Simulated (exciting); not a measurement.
**I L₃-edge absorption of NaI, all-electron BSE**

Aim: the I L₃ absorption edge of NaI with the electron–hole interaction treated explicitly, and what each term of the kernel does.

Program: exciting sodium. Level of theory: X-ray absorption, core-level Bethe-Salpeter equation, exchange and statically screened direct term, Tamm-Dancoff, all-electron LAPW+lo PBEsol. Results are calculated unless marked as measured.

## 1. Set-up

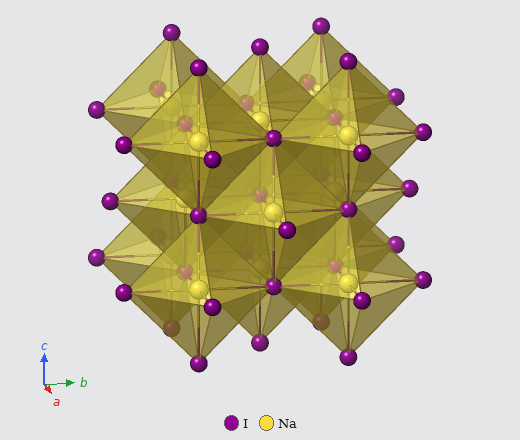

The starting structure, seen slightly off an axis (iodine purple, sodium yellow). This picture shows the conventional cell, with its axes. Some periodic images of atoms are drawn too.

As a file:

```xyz
2
Lattice="0.0000 3.2364 3.2364 3.2364 0.0000 3.2364 3.2364 3.2364 0.0000" Properties=species:S:1:pos:R:3 pbc="T T T"
I     3.2364    3.2364    3.2364
Na    0.0000    0.0000    0.0000
```

Differences between curves are given as r.m.s. difference over r.m.s. height.

## 2. Ground state

The species files are the program's own, with muffin-tin radii set in the input.

input.xml

```
<input>
  <title>NaI</title>
  <structure speciespath="." autormt="false" epslat="1.0e-5">
    <crystal>
      <basevect>0.0000000000 6.1159096286 6.1159096286</basevect>
      <basevect>6.1159096286 0.0000000000 6.1159096286</basevect>
      <basevect>6.1159096286 6.1159096286 0.0000000000</basevect>
    </crystal>
    <species speciesfile="I.xml" rmt="2.300">
      <atom coord="0.5000000000 0.5000000000 0.5000000000"/>
    </species>
    <species speciesfile="Na.xml" rmt="2.300">
      <atom coord="0.0000000000 0.0000000000 0.0000000000"/>
    </species>
  </structure>
  <groundstate do="fromscratch" xctype="GGA_PBE_SOL" ngridk="4 4 4" rgkmax="7" gmaxvr="14" nempty="8" swidth="0.001" maxscl="100" epsengy="1e-5"/>
</input>
```

Command:

```sh
> OMP_NUM_THREADS=1 mpirun -n 4 exciting
```

What it wrote:

```text
EXCITING SODIUM started
********************************************************************************
* Ground-state run starting from atomic densities                              *
********************************************************************************
+ Starting initialization                                                      +
 Lattice vectors (cartesian) :
      0.0000000000      6.1159096286      6.1159096286
      6.1159096286      0.0000000000      6.1159096286
      6.1159096286      6.1159096286      0.0000000000
 Reciprocal lattice vectors (cartesian) :
     -0.5136754538      0.5136754538      0.5136754538
      0.5136754538     -0.5136754538      0.5136754538
      0.5136754538      0.5136754538     -0.5136754538
 Unit cell volume                           :     457.5232557911
 Brillouin zone volume                      :       0.5421586997
 Species :    1 (I)
     parameters loaded from                 :    I.xml
     name                                   :    iodine
     nuclear charge                         :     -53.00000000
     electronic charge                      :      53.00000000
     atomic mass                            :  231332.69700000
     muffin-tin radius                      :       2.30000000
     # of radial points in muffin-tin       :     400
     atomic positions (lattice) :
       1 :   0.00000000  0.00000000  0.00000000
 Species :    2 (Na)
     parameters loaded from                 :    Na.xml
     name                                   :    sodium
     nuclear charge                         :     -11.00000000
     electronic charge                      :      11.00000000
     atomic mass                            :   41907.78700000
     muffin-tin radius                      :       2.30000000
     # of radial points in muffin-tin       :     300
     atomic positions (lattice) :
       1 :   0.50000000  0.50000000  0.50000000
 Total number of atoms per unit cell        :       2
 Spin treatment                             :    spin-unpolarised
 Number of Bravais lattice symmetries       :      48
 Number of crystal symmetries               :      48
 k-point grid                               :       4    4    4
 Total number of k-points                   :       8
 k-point set is reduced with crystal symmetries
 R^MT_min * |G+k|_max (rgkmax)              :       7.00000000
 Species with R^MT_min                      :       1 (I)
 Maximum |G+k| for APW functions            :       3.04347826
 Maximum |G| for potential and density      :      14.00000000
 G-vector grid sizes                        :      40    40    40
 Total number of G-vectors                  :   21187
 Maximum angular momentum used for
     APW functions                          :       8
     computing H and O matrix elements      :       8
     potential and density                  :       8
     inner part of muffin-tin               :       2
 Total nuclear charge                       :     -64.00000000
 Total electronic charge                    :      64.00000000
 Total core charge                          :      38.00000000
 Total valence charge                       :      26.00000000
 Number of empty states                     :       8
 Total number of valence states             :      22
 Maximum Hamiltonian size                   :     251
 Maximum number of plane-waves              :     229
 Total number of local-orbitals             :      22
 Exchange-correlation type                  :      22
     PBEsol, Phys. Rev. Lett. 100, 136406 (2008)
     Generalised gradient approximation (GGA)
 Smearing scheme                            :    Gaussian
 Smearing width                             :       0.00100000
 Using multisecant Broyden potential mixing
+ Ending initialization                                                        +
********************************************************************************
* Groundstate module started                                                   *
********************************************************************************
 Output level for this task is set to normal
+ Self-consistent loop started                                                 +
 Density and potential initialised from atomic data
+ SCF iteration number :    1                                                  +
 Total energy                               :     -7279.85787212
 _______________________________________________________________
 Fermi energy                               :         0.07491638
 Kinetic energy                             :      7702.65634574
 Coulomb energy                             :    -14789.81969562
 Exchange energy                            :      -188.99658130
 Correlation energy                         :        -3.69794094
 DOS at Fermi energy (states/Ha/cell)       :         0.00000000
 Electron charges :
     core                                   :        38.00000000
     core leakage                           :         0.00119599
     valence                                :        26.00000000
     interstitial                           :         3.91002550
     charge in muffin-tin spheres :
                  atom     1     I          :        50.04834048
                  atom     2    Na          :        10.04163402
     total charge in muffin-tins            :        60.08997450
     total charge                           :        64.00000000
 Estimated fundamental gap                  :         0.13528250
        valence-band maximum at    1      0.0000  0.0000  0.0000
     conduction-band minimum at    1      0.0000  0.0000  0.0000
[... further iterations ...]
| Convergence targets achieved. Performing final SCF iteration                 +
 Total energy                               :     -7278.23899203
 _______________________________________________________________
 Fermi energy                               :         0.08126156
 Kinetic energy                             :      7703.86610616
 Coulomb energy                             :    -14789.44003181
 Exchange energy                            :      -188.96768035
 Correlation energy                         :        -3.69738602
 DOS at Fermi energy (states/Ha/cell)       :         0.00000000
 Electron charges :
     core                                   :        38.00000000
     core leakage                           :         0.00119309
     valence                                :        26.00000000
     interstitial                           :         3.97075283
     charge in muffin-tin spheres :
                  atom     1     I          :        49.97665027
                  atom     2    Na          :        10.05259690
     total charge in muffin-tins            :        60.02924717
     total charge                           :        64.00000000
 Estimated fundamental gap                  :         0.12872665
        valence-band maximum at    1      0.0000  0.0000  0.0000
     conduction-band minimum at    1      0.0000  0.0000  0.0000
+ Self-consistent loop stopped                                                 +
 STATE.OUT is written
********************************************************************************
* Groundstate module stopped                                                   *
********************************************************************************
 Total time spent (seconds)                 :        25.78
- CAUTION! Warnings have been written in file WARNING.OUT !                    -
| EXCITING SODIUM stopped                                                      =
```

Elapsed: 27 s, on 4 MPI ranks of Intel Xeon at 2.70GHz, shared host.

The warnings file holds hints only, no warning.

The mesh shows a gap of 3.50 eV. Core levels (Dirac, from the valence top):

| atom | level | energy (eV) |
| --- | --- | --- |
| I | 2s1/2 | -5081.5 |
| I | 2p1/2 | -4767.9 |
| I | 2p3/2 | -4469.3 |
| I | 3s1/2 | -1019.7 |
| I | 3p1/2 | -890.0 |
| I | 3p3/2 | -833.8 |
| I | 3d3/2 | -605.1 |
| I | 3d5/2 | -593.3 |
| I | 4s1/2 | -173.0 |
| I | 4p1/2 | -127.7 |
| I | 4p3/2 | -116.8 |

## 3. A richer basis for the empty states

Each species file gets more local orbitals, built from u and its energy derivative at 0.15 Ha and u at 0.9 Ha.

input.xml is that of step 2.

SPECIES.xml, added lines

```
<lo l="L">  <!-- L = 0, 1, 2 -->
  <wf matchingOrder="0" trialEnergy="0.1500" searchE="false"/>
  <wf matchingOrder="1" trialEnergy="0.1500" searchE="false"/>
  <wf matchingOrder="0" trialEnergy="0.9000" searchE="false"/>
</lo>
```

Command:

```sh
> OMP_NUM_THREADS=1 mpirun -n 4 exciting
```

What it wrote:

```text
EXCITING SODIUM started
********************************************************************************
* Ground-state run starting from atomic densities                              *
********************************************************************************
+ Starting initialization                                                      +
[... lattice and species ...]
 Spin treatment                             :    spin-unpolarised
 Number of Bravais lattice symmetries       :      48
[...]
+ Self-consistent loop stopped                                                 +
 STATE.OUT is written
********************************************************************************
* Groundstate module stopped                                                   *
********************************************************************************
 Total time spent (seconds)                 :        27.80
- CAUTION! Warnings have been written in file WARNING.OUT !                    -
| EXCITING SODIUM stopped                                                      =
[key lines of the parts left out:]
Total energy                               :     -7278.23934038
Fermi energy                               :         0.08158349
```

Run time: 30 s. Hardware: 4 MPI ranks.

Against the first ground state the total energy moves by -5 meV an atom and the gap by 0.00 eV.

[end of part 1 of 3]

[Banner, clock and machine lines of the logs are left out without a mark of their own.]

[Logs are printed without paths, hosts, clocks, repeated set-up lines and the standing remarks that a program may print on its own settings, such as how far it seeks lower states.]

[Hosts, paths, dates, database ids (printed as entryN), source tags and the programs' standing remarks are cut or masked in the printed files.]
